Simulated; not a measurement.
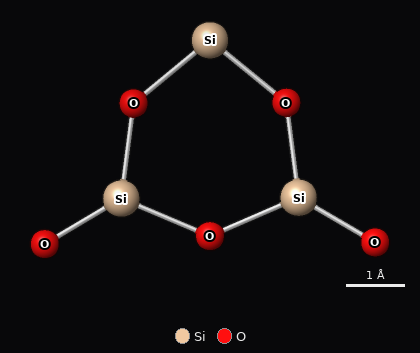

*The structure as given in the input (ball-and-stick view, seen at a tilt).*

# Single-point calculation, with input and output: Si₃O₅

Si₃O₅, computed with RKS PBE0-D4/def2-TZVP.

The geometry comes from this level: PBE-D4/def2-SVP.

Input:
```yaml
crystal:
  periodic: [false, false, false]
  atoms:
    - {symbol: Si, position_ang: [-0.872123, -1.249937, -0.501167]}
    - {symbol: Si, position_ang: [-1.404071, 1.414112, 1.068659]}
    - {symbol: Si, position_ang: [1.464494, 0.653332, 0.050301]}
    - {symbol: O, position_ang: [2.958674, 0.984663, -0.080763]}
    - {symbol: O, position_ang: [0.705052, -0.710092, -0.536639]}
    - {symbol: O, position_ang: [-1.394524, -2.560004, -1.109736]}
    - {symbol: O, position_ang: [0.277690, 1.554399, 0.791349]}
    - {symbol: O, position_ang: [-1.735193, -0.086473, 0.318005]}
basis:
  gaussian: {orbitals: def2-TZVP, initial_orbitals: start.molden}
hamiltonian: {xc: pbe0, dispersion: d4}
scf: {omitted_lower_state_checks: [starts]}
output: {orbitals: {seedname: orbitals}}
```

Run on 4 threads of Arm Neoverse V2, 23 GiB of memory available, shared host.

Run as:
```bash
dft run in.yaml --threads 4 --pin off --events-out ev --progress --plain --max-ram 4787MiB
```

The program's output:
```
Functional definition: PBE0
  name "PBE0"
  cite "Adamo & Barone, J. Chem. Phys. 110, 6158 (1999) doi:10.1063/1.478522"
  cite "Perdew, Burke & Ernzerhof, Phys. Rev. Lett. 77, 3865 (1996) doi:10.1103/PhysRevLett.77.3865"
  parent pbe
  parameter a = 0.25
  parameter kappa = 0.804
  parameter beta = 0.06672455060314922
  exchange = (1 - a)*pbe_x(kappa = kappa, mu = beta*pi^2/3) + a*exact_x
  correlation = pbe_c(beta = beta)
these checks for a lower state are left out or cut short: starts
1559 factors; their error is unknown
mean field evaluation 1: about -33731.7288 eV, gradient 3.1e2 eV
mean field evaluation 2: about -33795.1949 eV, gradient 9.1e1 eV
mean field evaluation 4: about -33857.2660 eV, gradient 2.3e1 eV
mean field evaluation 8: about -33859.3463 eV, gradient 4.5e-4 eV
mean field -33859.34631617 eV, -1244.3080264300 hartree, gradient 1.6e-5 eV, S^2 0.000000; 0 other end points of the search recorded, 0 dependent functions left out
reference -33859.34634987 eV, -1244.3080276683 hartree; 41, 41 occupied and 225, 225 virtual orbitals, 1559 factors
Total energy: -33859.67197076 eV, -1244.3199940155 hartree
Checks for a lower state left out: starts
```

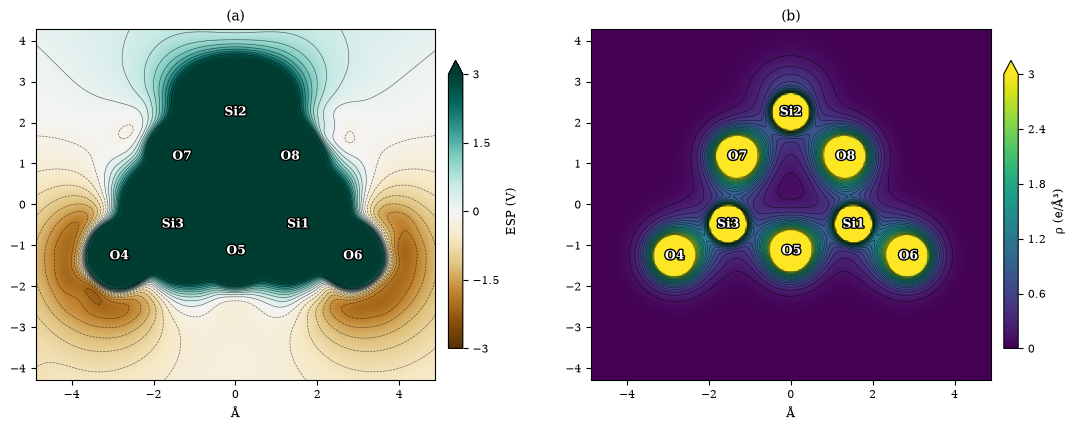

*(a) electrostatic potential; (b) total electron density on the molecular plane.*

The section cuts through Si and O sites. Si–O (1.66 Å): ρ is about 1.1 e/Å³ halfway.

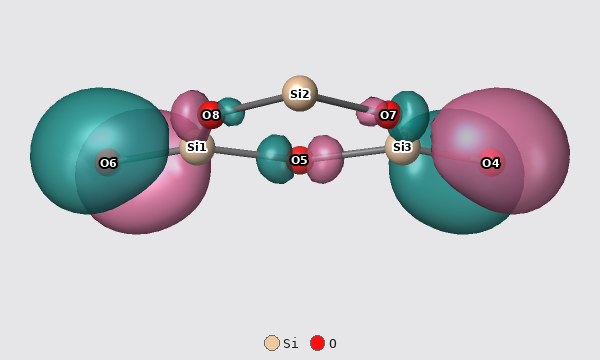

*One frontier orbital at ±0.1 Å⁻³ᐟ² (teal and pink are the two phases), seen from the side.*

The HOMO−1, at −8.99 eV.

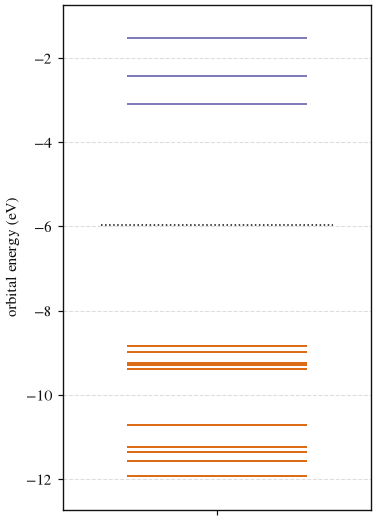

*Orbital energies near the frontier; the dotted line parts filled from empty levels, and levels within 0.02 eV of each other stand side by side.*

Highest filled −8.85 eV, lowest empty −3.09 eV, 5.76 eV apart.

Results in brief:

- outcome: converged
- total energy: −33859.6720 eV
- mean-field energy: −33859.3463 eV
- dispersion energy: −0.3256 eV
- SCF solution under orbital rotations: stable
- HOMO: −8.85 eV
- LUMO: −3.09 eV
- wall time: 7 s (CPU time 25 s)
- peak memory: 0.9 GiB
